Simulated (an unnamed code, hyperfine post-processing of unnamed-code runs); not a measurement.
# 19F NMR of paramagnetic VF4, part 2 of 2

Wanted: contact shifts and dipolar anisotropies of 19F in paramagnetic VF4 at 330 K.

DFT, PBEsol+U, plane-wave PAW, default files, collinear spin, scalar-relativistic.

So far: The structure; The ferromagnetic state; Reversing single moments.

## Step 3: Reversing single moments (continued)

The parallel state has -12174.2305 eV at zero smearing. Each flip reverses one ion with all its periodic images. It gives an energy and, by half the change of the contact field, the share of that set of ions in each shift at 330 K (ppm; atoms of one site can get unlike shares):

```tsv
atom reversed	energy (eV)	change (meV)	F(1)	F(2)
V1	-12174.2305	0.0	-132 / -3.2	-12 / 95
```

In mean-field theory Θ = ΔE (S + 1) / (6 S k_B): Θ = 0 K. Couplings between an ion and its own images are missing, and in this cell images lie no farther than 1.2 times the shortest distance between magnetic ions, so couplings that may matter are lost and this Θ is not relied on. Θ = 0 is used for the shifts.

## Step 4: The ladder of functionals

Spin transfer to the ligands hangs on how far the functional delocalises the open shell, so other levels show how much the fields depend on it.

Contact fields (T) with all moments parallel; times on 4 threads of Arm Neoverse V2, shared host.

```tsv
level	moment (μB)	time	F(1)	F(2)
PBEsol +U V 3.25 eV	2.00	7.9 s	-0.0662	0.0407
PBEsol	2.00	7.2 s	-0.0102	0.214
PBEsol +U V 2.5 eV	2.00	7.6 s	-0.0539	0.0757
```

## Step 5: Scaling to the paramagnet

The shift is δ = B · g μB (S + 1) / (3 k_B (T − Θ)) with g = 2; at 330 K and Θ = 0 K one tesla gives 2035 ppm. The anisotropy is a sum over point dipoles on the V ions, scaled alike; on atoms bound to V, spin in their own p shell adds an anisotropy that this leaves out.

```tsv
site	nucleus	δ_iso (ppm)	reduced anisotropy (ppm)	asymmetry
F(1)	19F	-135	710	0.05
F(2)	19F	83	-492	0.64
```

The reduced anisotropy is δ_zz − δ_iso, with zz the principal value farthest from δ_iso. The Weiss constant adds its own doubt: exchange couplings from semilocal functionals with a U can miss even their sign, and a Θ lower by 100 K would lower every shift by 23 %.

19F MAS at 11.7 T (468.9 MHz), 62.5 kHz, 330 K; contact and dipolar shift alone, no orbital or quadrupolar part; lines under 1.5 % of the strongest are left out. NMR lines, with heights relative to the strongest:

```tsv
position (ppm)	label	intensity
-667.9	F(1) -4	4.6
-583.5	F(2) -5	1.7
-534.6	F(1) -3	27
-450.2	F(2) -4	7.0
-401.3	F(1) -2	88
-316.9	F(2) -3	23
-268.0	F(1) -1	74
-183.7	F(2) -2	46
-134.7	F(1) centre	41
-50.4	F(2) -1	52
-1.5	F(1) +1	10
82.9	F(2) centre	61
131.8	F(1) +2	43
216.2	F(2) +1	100
265.1	F(1) +3	29
349.5	F(2) +2	45
398.4	F(1) +4	24
482.8	F(2) +3	15
531.7	F(1) +5	10
616.1	F(2) +4	3.4
665.0	F(1) +6	3.4
```

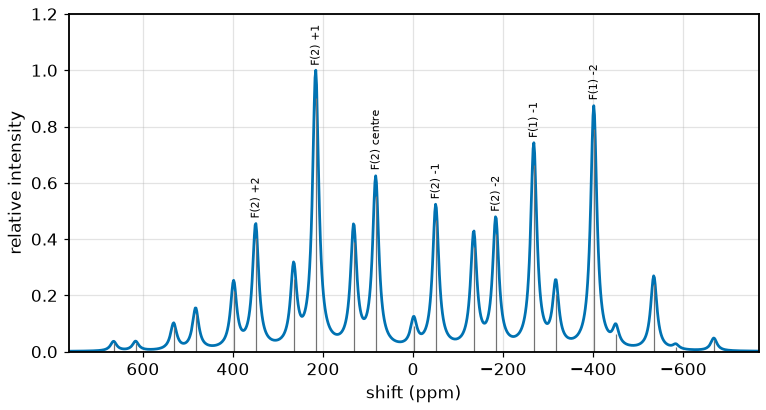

The NMR spectrum, broadened with Lorentzians of width 17 ppm; bars mark the lines.

## Step 6: A run that failed

One trial run was spoilt on purpose (a U on a shell that isn't there).

File input.yaml:

```yaml
crystal:
  lattice:
    - [4.565632894, 0.0, 0.0]
    - [0.0, 9.09756149, 0.0]
    - [0.0, 0.0, 3.0350834473]
  atoms:
    - { symbol: V, position: [0.5, 0.5, 0.0], spin: 1.0 }
    - { symbol: V, position: [0.0, 0.0, 0.0], spin: 1.0 }
    - { symbol: F, position: [0.2173051321, 0.6273544503, 0.0] }
    - { symbol: F, position: [0.7173051321, 0.8726455497, 0.0] }
    - { symbol: F, position: [0.3225783218, 0.4010140193, 0.5] }
    - { symbol: F, position: [0.1774216782, 0.9010140193, 0.5] }
    - { symbol: F, position: [0.8225783218, 0.0989859807, 0.5] }
    - { symbol: F, position: [0.6774216782, 0.5989859807, 0.5] }
    - { symbol: F, position: [0.2826948679, 0.1273544503, 0.0] }
    - { symbol: F, position: [0.7826948679, 0.3726455497, 0.0] }
magnetization:
  spin_polarized: true
kpoints:
  mp_grid: { grid: [5, 3, 7] }
scf:
  lower_state_search: "off"
  occupations: { method: fermi_dirac, width: 0.02 }
  max_iter: 80
hamiltonian:
  xc: pbesol
  hubbard: { sites: [{ species: V, l: f, u_eff: 30.0 }] }
output:
  efg: { contact_densities: true, quadrupole_moments_barn: { V: -0.052 } }
  forces: true
```

Run with:

```sh
$ dft run input.yaml --threads 4 --pin off --max-ram 8192MiB --backend cpu --events-out ev --progress --plain --runs-dir out
```

The program printed:

```text
Error: inconsistent input (hamiltonian.hubbard.sites[].l, hamiltonian.hubbard.sites[].shell): the file of V doesn't list 4f, and it can't be added: PBE doesn't bind the shell 4f of the free atom, whose level lies at +1.07 eV. Type an atom or ion with it (hamiltonian.pseudopotentials.projection_atoms), take another file or name another shell
```

Run time: 0.12 s. Hardware: 4 threads of Arm Neoverse V2, shared host; peak memory 0.08 GiB.

The program refused it. It gives no fields.

## Step 7: Results

| Item | Value |
| --- | --- |
| spin of V | 0.50 |
| Weiss constant, mean field (rough, not used) | 0 K |
| 19F contact shift at 330 K, Θ = 0 K | -135, 83 ppm |

At 330 K the V moments shift 19F on F(1) by -135 ppm and 19F on F(2) by 83 ppm, scaled with a pure Curie law. No measured Weiss constant is at hand, and the one from single flips is too rough to scale with, so the shifts are given for a pure Curie law; each 30 K of Θ would move them by about 9 %. Over the levels shown that keep the moment, the field at F(1) runs from -0.0662 T (PBEsol +U V 3.25 eV) to -0.0102 T (PBEsol). 1 further run of this session (trial settings, or flips that did not finish) is not shown. All this holds only well above the ordering temperature and the strongest exchange, neither of which is computed. The orbital (chemical) shift and the pseudocontact shift from g anisotropy are not included. The moment is taken as spin only; V in this state can carry an orbital part, which tends to lower the real effective moment. For anions bound to the magnetic ion the point-dipole anisotropy lacks the spin in their own p orbitals, and their lines are broad and relax fast. On F(1) and F(2) total and valence fields differ by over a quarter of the total (by up to 9.9 times the total); that core part hangs on the functional and on the program's treatment of the cores, and where it exceeds the total neither size nor sign of the shift is settled. The dipole sum is for a spherical crystallite; bulk susceptibility, which broadens real lines, is left out.

[Logs are printed without paths, hosts, clocks, repeated set-up lines and the standing remarks that a program may print on its own settings, such as how far it seeks lower states.]

[Hosts, paths, dates, database ids (printed as entryN), source tags and the programs' standing remarks are cut or masked in the printed files.]
